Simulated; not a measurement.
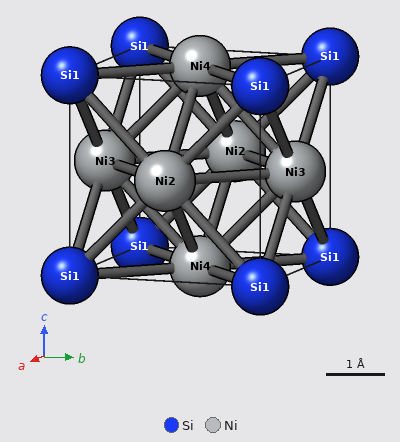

*The structure as given in the input (ball-and-stick view of the cell of the calculation, seen slightly off an axis; atoms are numbered from 1 in the order of the input).*

Near neighbours in the crystal (not all of them lie inside the picture): Si has 12 Ni at 2.50 Å; Ni has 8 Ni at 2.50 Å and 4 Si at 2.50 Å.

## Run report: Ni₃Si, single-point calculation

- system: Ni₃Si (4 atoms in the cell)
- method: DFT, PBE, PAW with the program's default frozen-core files, scalar-relativistic, spin-polarised

The structure derives from an entry of the Crystallography Open Database. It belongs to a series of runs on one base structure; here: free moments from the typed start, PAW files. Figures and captions count atoms from 1; the log counts them from 0 in places.

The input:
```yaml
crystal:
  lattice:
    - [3.542, 0.0, 0.0]
    - [0.0, 3.542, 0.0]
    - [0.0, 0.0, 3.542]
  atoms:
    - { symbol: Si, position: [0.0, 0.0, 0.0] }
    - { symbol: Ni, position: [0.0, 0.5, 0.5], spin: 1.5 }
    - { symbol: Ni, position: [0.5, 0.0, 0.5], spin: 1.5 }
    - { symbol: Ni, position: [0.5, 0.5, 0.0], spin: 1.5 }
magnetization:
  spin_polarized: true
kpoints:
  mp_grid: { grid: [6, 6, 6] }
scf:
  occupations: { method: fermi_dirac, width: 0.05 }
  lower_state_search: "off"
hamiltonian:
  xc: pbe
  pseudopotentials: { kind: paw }
output:
  forces: true
  stress: true
  eigenvalues: true
```

Launched with:
```bash
dft run input.yaml --threads 2 --pin off --max-ram 6144MiB --backend cpu --events-out ev --progress --plain --runs-dir out
```

Log:
```
Engine: dft, x86_64-unknown-linux-gnu
Pseudopotentials: kind: paw
Pseudopotential: Si, paw, valence charge 4, recommended cutoff 420 eV (normal), Si.paw
Pseudopotential: Ni, paw, valence charge 18, recommended cutoff 420 eV (normal), Ni.paw
Functional definition: PBE
  parameter kappa = 0.804
  parameter beta = 0.06672455060314922
  exchange = pbe_x(kappa = kappa, mu = beta*pi^2/3)
  correlation = pbe_c(beta = beta)
Crystal: 4 atoms, lattice volume = 44.437 Å³
Basis set: ecut = 420 eV, 895 PW (Γ), exchange–correlation on 48×48×48 points (8 copies of the dense FFT grid, shifted against one another)
Bands: 38, of which v1, the nominal top of the filled ones, is band 29 counted from 1 (28 counted from 0)
Symmetry: 48 space group operations
Space group: Pm-3m (ITA 221), of the structure as read, at distance tolerance 3.5e-5 Å
Magnetic group: BNS 221.92 (UNI 1594), of the structure as read, at distance tolerance 3.5e-5 Å
k-points: 20 of 216
Non-local potential: Si, projectors of the file, l = 0: 2, l = 1: 2, l = 2: 2
Non-local potential: Ni, projectors of the file, l = 0: 3, l = 1: 2, l = 2: 3, l = 3: 1
PAW form: soft (Blöchl's): semilocal exchange-correlation on the pseudo side does not see the compensation charge
PAW one-centre angular grid: Si, 110 points (default); XC on 64 Gauss nodes
PAW one-centre angular grid: Ni, 590 points (default); XC on 64 Gauss nodes
Initial density: superposition of atomic densities (chi_scale 0.1, normalization cell)
Starting moments: Σ|m| = 4.5 μB on 3 of 4 sites
Initial wavefunctions: pseudopotential atomic-orbital guess
Functional: x = pbe(κ = 0.804, μ = 0.2195149727645171), c = pbe(β = 0.06672455060314922)
SCF iter   1: F=—  HF=-18156.317842 eV  |F-HF|=—  |Δ(HF+E_count)|=         —  Δρ=1.45e-1 (↑7.87e-2 ↓1.45e-1)  dr2=2.54e0  dr2_m=4.90e0  M=1.202 μB ∫|m|=1.654 μB  β_m=0.30  ethr=3.10e-3  ⟨swp⟩=6.0  Hψ=5494  notcnv=0
preconditioner: auto → Kerker (q_TF=auto, 2.852 Å⁻¹)  [metal: Δε(μ)=0.047 eV  Ē_g=9.708 eV  σ=0.050 eV  W_gap=0.23  n_scr=18 (ndim 8)  ℏωp=32.5 eV  f_vac=0.000  D(μ)=3.28/eV (n_scr^D=32)]
spin=Collinear: Kerker preconditioning applied to the charge; magnetization (m = ρ↑ − ρ↓) channel mixes plain (no charge-response kernel on spin).
SCF iter   2: F=—  HF=-18156.441938 eV  |F-HF|=—  |Δ(HF+E_count)|=   1.24e-1  Δρ=8.55e-2 (↑7.75e-2 ↓8.55e-2)  dr2=5.64e-1  dr2_m=2.63e0  M=1.140 μB ∫|m|=1.597 μB  β_m=0.30  ethr=3.10e-3  ⟨swp⟩=2.5  Hψ=2360  notcnv=0  defer=94
SCF iter   3: F=—  HF=-18156.525275 eV  |F-HF|=—  |Δ(HF+E_count)|=   8.33e-2  Δρ=7.07e-2 (↑5.91e-2 ↓7.07e-2)  dr2=3.71e-1  dr2_m=1.68e0  M=0.995 μB ∫|m|=1.423 μB  β_m=0.30  ethr=9.73e-4  ⟨swp⟩=2.0  Hψ=1661  notcnv=0  defer=94
SCF iter   4: F=—  HF=-18156.512766 eV  |F-HF|=—  |Δ(HF+E_count)|=   1.25e-2  Δρ=5.63e-2 (↑5.63e-2 ↓4.36e-2)  dr2=4.84e-2  dr2_m=1.01e0  M=0.915 μB ∫|m|=1.316 μB  β_m=0.30  ethr=6.39e-4  ⟨swp⟩=3.0  Hψ=2661  notcnv=0  defer=93
SCF iter   5: F=—  HF=-18156.588765 eV  |F-HF|=—  |Δ(HF+E_count)|=   7.60e-2  Δρ=4.65e-2 (↑4.65e-2 ↓4.30e-2)  dr2=4.68e-3  dr2_m=8.13e-1  M=0.714 μB ∫|m|=1.113 μB  β_m=0.30  ethr=8.35e-5  ⟨swp⟩=2.6  Hψ=2288  notcnv=0  defer=84
SCF iter   6: F=—  HF=-18156.643841 eV  |F-HF|=—  |Δ(HF+E_count)|=   5.51e-2  Δρ=4.03e-2 (↑4.03e-2 ↓3.63e-2)  dr2=7.45e-3  dr2_m=5.99e-1  M=0.581 μB ∫|m|=0.960 μB  β_m=0.30  ethr=8.07e-6  ⟨swp⟩=2.0  Hψ=2871  notcnv=0  defer=84
SCF iter   7: F=—  HF=-18156.681387 eV  |F-HF|=—  |Δ(HF+E_count)|=   3.75e-2  Δρ=3.47e-2 (↑3.33e-2 ↓3.47e-2)  dr2=7.63e-4  dr2_m=4.71e-1  M=0.446 μB ∫|m|=0.808 μB  β_m=0.30  ethr=8.07e-6  ⟨swp⟩=1.5  Hψ=1884  notcnv=0  defer=84
SCF iter   8: F=—  HF=-18156.710117 eV  |F-HF|=—  |Δ(HF+E_count)|=   2.87e-2  Δρ=2.96e-2 (↑2.82e-2 ↓2.96e-2)  dr2=5.93e-4  dr2_m=3.39e-1  M=0.362 μB ∫|m|=0.693 μB  β_m=0.30  ethr=1.32e-6  ⟨swp⟩=2.0  Hψ=2434  notcnv=0  defer=82
SCF iter   9: F=—  HF=-18156.731734 eV  |F-HF|=—  |Δ(HF+E_count)|=   2.16e-2  Δρ=2.58e-2 (↑2.33e-2 ↓2.58e-2)  dr2=2.49e-3  dr2_m=2.46e-1  M=0.292 μB ∫|m|=0.594 μB  β_m=0.30  ethr=1.02e-6  ⟨swp⟩=2.0  Hψ=2599  notcnv=0  defer=82
SCF iter  10: F=—  HF=-18156.746476 eV  |F-HF|=—  |Δ(HF+E_count)|=   1.47e-2  Δρ=2.18e-2 (↑1.94e-2 ↓2.18e-2)  dr2=2.19e-3  dr2_m=1.72e-1  M=0.243 μB ∫|m|=0.513 μB  β_m=0.30  ethr=1.02e-6  ⟨swp⟩=2.1  Hψ=2216  notcnv=0  defer=82
Mixer restart at iter 10: flushing history
spin-set hold released at iteration 10 (site moments contracting): the magnetisation degrees of freedom join the quasi-Newton model from the next iteration; the mixer history was flushed
SCF iter  11: F=—  HF=-18156.756838 eV  |F-HF|=—  |Δ(HF+E_count)|=   1.04e-2  Δρ=1.75e-2 (↑1.65e-2 ↓1.75e-2)  dr2=7.14e-4  dr2_m=1.18e-1  M=0.208 μB ∫|m|=0.447 μB  β_m=0.46  ethr=1.02e-6  ⟨swp⟩=2.0  Hψ=2090  notcnv=0  defer=82
SCF iter  12: F=—  HF=-18156.778863 eV  |F-HF|=—  |Δ(HF+E_count)|=   2.20e-2  Δρ=7.42e-3 (↑2.85e-3 ↓7.42e-3)  dr2=5.89e-3  dr2_m=1.06e-2  M=0.109 μB ∫|m|=0.220 μB  β_m=0.48  ethr=1.02e-6  ⟨swp⟩=2.9  Hψ=2962  notcnv=0  defer=82
SCF iter  13: F=—  HF=-18156.780746 eV  |F-HF|=—  |Δ(HF+E_count)|=   1.88e-3  Δρ=2.07e-3 (↑2.07e-3 ↓6.36e-4)  dr2=7.52e-4  dr2_m=6.20e-4  M=0.048 μB ∫|m|=0.100 μB  β_m=0.74  ethr=1.02e-6  ⟨swp⟩=2.3  Hψ=2885  notcnv=0  defer=83
SCF iter  14: F=—  HF=-18156.781369 eV  |F-HF|=—  |Δ(HF+E_count)|=   6.22e-4  Δρ=1.53e-3 (↑1.53e-3 ↓4.92e-4)  dr2=3.32e-4  dr2_m=4.03e-4  M=0.035 μB ∫|m|=0.068 μB  β_m=0.87  ethr=1.02e-6  ⟨swp⟩=1.8  Hψ=1776  notcnv=0  defer=83
SCF iter  15: F=—  HF=-18156.781671 eV  |F-HF|=—  |Δ(HF+E_count)|=   3.02e-4  Δρ=3.45e-4 (↑3.28e-4 ↓3.45e-4)  dr2=1.62e-6  dr2_m=4.48e-5  M=0.010 μB ∫|m|=0.017 μB  β_m=0.94  ethr=5.73e-7  ⟨swp⟩=2.1  Hψ=2049  notcnv=0  defer=83
SCF iter  16: F=—  HF=-18156.781685 eV  |F-HF|=—  |Δ(HF+E_count)|=   1.43e-5  Δρ=1.63e-4 (↑8.18e-5 ↓1.63e-4)  dr2=1.33e-5  dr2_m=1.39e-6  M=0.002 μB ∫|m|=0.003 μB  β_m=0.97  ethr=2.79e-9  ⟨swp⟩=2.4  Hψ=2711  notcnv=0  defer=83
SCF iter  17: F=—  HF=-18156.781684 eV  |F-HF|=—  |Δ(HF+E_count)|=   1.32e-6  Δρ=4.96e-5 (↑3.03e-5 ↓4.96e-5)  dr2=1.31e-7  dr2_m=6.34e-7  M=-0.001 μB ∫|m|=0.002 μB  β_m=0.93  ethr=2.79e-9  ⟨swp⟩=2.5  Hψ=2775  notcnv=0  defer=83
SCF iter  18: F=—  HF=-18156.781684 eV  |F-HF|=—  |Δ(HF+E_count)|=   3.20e-7  Δρ=2.11e-5 (↑4.37e-6 ↓2.11e-5)  dr2=1.19e-7  dr2_m=5.38e-8  M=-0.000 μB ∫|m|=0.001 μB  β_m=0.96  ethr=1.72e-10  ⟨swp⟩=9.3  Hψ=6418  notcnv=0
iter 19 did not close the SCF: its close was put off for a magnetic moment that had not settled (scf_convergence_deferred on its scf_iter line)
SCF iter  19: F=-18156.781684 eV  HF=-18156.781684 eV  |F-HF|=4.47e-10  |Δ(HF+E_count)|=   8.18e-9  Δρ=7.25e-7 (↑7.15e-7 ↓7.25e-7)  dr2=7.63e-10  dr2_m=1.08e-10  M=-0.000 μB ∫|m|=0.000 μB  β_m=0.98  ethr=1.72e-10  ⟨swp⟩=2.2  Hψ=4572  notcnv=0
iter 20 did not close the SCF: its close was put off for a magnetic moment that had not settled (scf_convergence_deferred on its scf_iter line)
SCF iter  20: F=-18156.781684 eV  HF=-18156.781684 eV  |F-HF|=2.18e-11  |Δ(HF+E_count)|=  2.15e-10  Δρ=5.20e-7 (↑3.59e-7 ↓5.20e-7)  dr2=5.21e-11  dr2_m=7.14e-11  M=0.000 μB ∫|m|=0.000 μB  β_m=0.99  ethr=1.32e-12  ⟨swp⟩=1.0  Hψ=3656  notcnv=0
SCF iter  21: F=-18156.781684 eV  HF=-18156.781684 eV  |F-HF|=3.64e-12  |Δ(HF+E_count)|=  7.28e-12  Δρ=4.08e-8 (↑4.08e-8 ↓2.60e-8)  dr2=1.60e-12  dr2_m=9.93e-14  M=0.000 μB ∫|m|=0.000 μB  ethr=1.00e-12  ⟨swp⟩=1.0  Hψ=3146  notcnv=0
WARN: the starting moments were not kept: the SCF closed with an absolute magnetisation of 5.5e-7 μB, where they sum to 4.5 μB in size (3 sites). That is at most 0.1 of that sum. Measured as dr2_m measures the in/out step, that magnetisation stands 1.5e-13 eV from none, at or under the dr2_threshold of 1.0e-7 eV: it is no larger than a step whose dr2_m would equal this threshold. The system may hold no moment; this SCF shows only that its start led to no more than that. To try another start: raise the starting moments (crystal.atoms[].spin, magnetization.per_species, magnetization.initial_magnetization, or on a non-collinear deck that types none of these the spinor_matrix: blocks that start its atoms; where the total moment is fixed, keep their sum and leave initial_magnetization as it is; typed ones take the place of any that the run laid by itself, positive ones on a crystal's lanthanoids without a Hubbard term where scf.initial_density.shell_occupations: [] is typed) or, if the notice of its spin-set hold's release reads "site moments contracting" or "site moments show no strong build", lengthen the hold (scf.mixing.spin_hold: { on: { confirm: 4 } }). Each may lead to a state that holds a moment. A second SCF, from the converged charge density, with the starting moments and any scf.initial_density.shell_occupations laid on it anew, would have followed, and was not run: the deck does not ask for one (magnetization.retry_lost_moments is false, the default). To let it run, set magnetization.retry_lost_moments: true and run the deck again, where that key's refused combinations let it; where memory then withholds it, that run's warning says so.
SCF 1 converged in 21 iterations: F = -18156.781684 eV  dr2 = 1.60e-12
  greatest PAW one-centre occupation: 1.001 electrons in one spin orbital (limit 2), on the Ni atom at site 1 (counted from 0), in its partial waves of l = 1
```

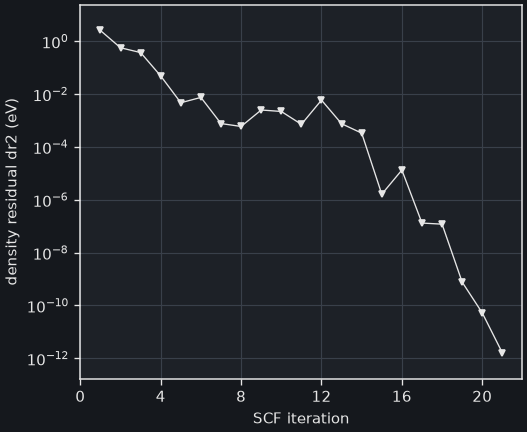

*Convergence of the self-consistent field: density residual dr2 against the SCF iteration.*

The residual falls unevenly and jumps up by a factor of two or more 3 times on the way down.

```
SCF converged after 21 iterations
Magnetization: 0.0000 μB (29.0000 up, 29.0000 down)
Absolute magnetization: 0.0000 μB (∫|ρ↑−ρ↓|, with the PAW one-centre terms)
Spin contamination: 0.0000 ħ² per cell (⟨S²⟩ above its minimum at these occupations)
Per-site moments (μB) at R_I (Å): [(-5.89186509211557e-8, 1.0331360403221348), (1.2211538027574907e-7, 1.0331360403221348), (1.2211537938272133e-7, 1.0331360403221348), (1.221153798734762e-7, 1.0331360403221348)]
Free energy (F): -18156.781684 eV
Harris-Foulkes:  -18156.781684 eV  (|F-HF|=3.64e-12)
Internal energy: -18156.766598 eV  (E = F + TS)
E sigma→0 (E₀):  -18156.774141 eV
Entropy (-TS):   -0.015086 eV (-3.772 meV/atom)
Fermi energy:    16.879378 eV
--- Per-component energies (eV) ---
  E_band       = -877.708679
  E_kinetic    = 893.218594
  E_local      = -11767.460934  (includes V_loc(G=0)·N_el)
  E_nonlocal   = 1932.811052
  E_hartree    = 5012.932150
  E_xc         = -311.879054
  E_vxc        = -378.003161  (∫ρ·V_xc dr)
  E_paw        = -5404.822959  (= ΣΔE_a)
  E_vpaw       = -1584.139920  (= ΣTr[D̂ρ^β])
  E_aug_tail   = 0.001307  (compensation charges beyond the density's cutoff)
  E_ewald      = -8511.566755
  E_smearing   = -0.015086  (= −TS)
  E_closure    = -0.000000  (closes the sum)
  Σ components = -18156.781684   (vs F -18156.781684, Δ=0.00e0)
--- Forces (eV/Å), atoms counted from 1 ---
  atom   1  Si    -0.00000000     0.00000000     0.00000000
  atom   2  Ni     0.00000000    -0.00000000    -0.00000000
  atom   3  Ni    -0.00000000    -0.00000000     0.00000000
  atom   4  Ni     0.00000000    -0.00000000     0.00000000
  max |Σ_I F_I| component: 7.63e-29 eV/Å
--- Stress (GPa, compression-positive) ---
       -5.985873       0.000000       0.000000
       -0.000000      -5.985873       0.000000
        0.000000       0.000000      -5.985873
  P = ⅓ Tr σ = -5.9859 GPa (-59.859 kbar)
--- Band table (eV; the first three rows and the last of 40) ---
  k-point 0 ↑: bands = ["-86.2645", "-86.2333", "-86.2333", "-46.7301", "-46.7301", "-46.7301", "-46.6812", "-46.6812", "-46.6812", "-46.5281", "-46.5281", "-46.5281", "5.1061", "12.1179", "12.9482", "12.9482", "13.4522", "13.4522", "13.4522", "15.3731", "15.3731", "15.3731", "15.9525", "15.9525", "15.9525", "16.2598", "16.2598", "16.5776", "16.8901", "16.8901", "16.8901", "21.3675", "23.0080", "23.0080", "27.1299", "27.1299", "27.1299", "30.5652"]
  k-point 1 ↑: bands = ["-86.2626", "-86.2352", "-86.2333", "-46.7258", "-46.7258", "-46.7243", "-46.6827", "-46.6827", "-46.6816", "-46.5347", "-46.5310", "-46.5310", "5.4206", "12.0056", "12.5982", "13.1667", "13.4155", "13.4155", "13.5407", "14.9431", "14.9431", "15.2770", "15.3019", "16.0804", "16.0804", "16.1991", "16.2615", "16.4524", "16.8904", "17.4960", "17.4960", "21.8072", "22.9564", "24.0705", "26.0342", "26.0342", "26.5421", "29.3703"]
  k-point 2 ↑: bands = ["-86.2579", "-86.2399", "-86.2333", "-46.7153", "-46.7153", "-46.7114", "-46.6872", "-46.6872", "-46.6823", "-46.5493", "-46.5369", "-46.5369", "6.2948", "10.4602", "12.8585", "13.2942", "13.2942", "13.7087", "13.7569", "14.7247", "14.7247", "14.9833", "15.0455", "15.7991", "15.7991", "15.8558", "16.0454", "16.3193", "16.8910", "18.9894", "18.9894", "21.8380", "22.8267", "23.6688", "23.6688", "24.5980", "27.7761", "28.2964"]
  k-point 19 ↓: bands = ["-86.2436", "-86.2436", "-86.2436", "-46.7529", "-46.7529", "-46.7529", "-46.6754", "-46.6331", "-46.6331", "-46.6331", "-46.4980", "-46.4980", "8.8345", "12.7095", "12.7095", "12.7095", "13.1953", "13.1953", "13.1953", "14.7382", "14.7382", "14.7382", "15.4691", "15.4691", "15.4691", "15.6706", "15.6706", "16.4268", "16.6624", "16.6624", "16.6624", "17.9426", "20.7104", "20.7104", "20.7104", "33.1004", "33.1004", "33.4018"]
```

Summary:

```json
{"quantity": "outcome", "value": "converged"}
{"quantity": "space group (tolerance 0.01 Å)", "value": "Pm-3m (221)"}
{"quantity": "electrons treated", "value": "58"}
{"quantity": "free energy", "value": "−18156.7817 eV"}
{"quantity": "Fermi energy", "value": "16.879 eV"}
{"quantity": "net moment of the cell", "value": "0.00 μB"}
{"quantity": "integrated absolute moment", "value": "0.00 μB"}
{"quantity": "pressure", "value": "−5.99 GPa"}
{"quantity": "largest force (length of the vector)", "value": "under 0.001 eV/Å"}
{"quantity": "hardware", "value": "2 threads of Intel Xeon @ 2.50GHz (Skylake/Cascade Lake), 64 GiB of memory available, shared host"}
{"quantity": "wall time", "value": "3.7 s (CPU time 6.9 s)"}
{"quantity": "peak memory", "value": "0.39 GiB"}
```

Remarks:

Warnings of the run: some starting moments were not kept. The cell is under a tension of 6.0 GPa at this level, so it is not at its equilibrium volume.
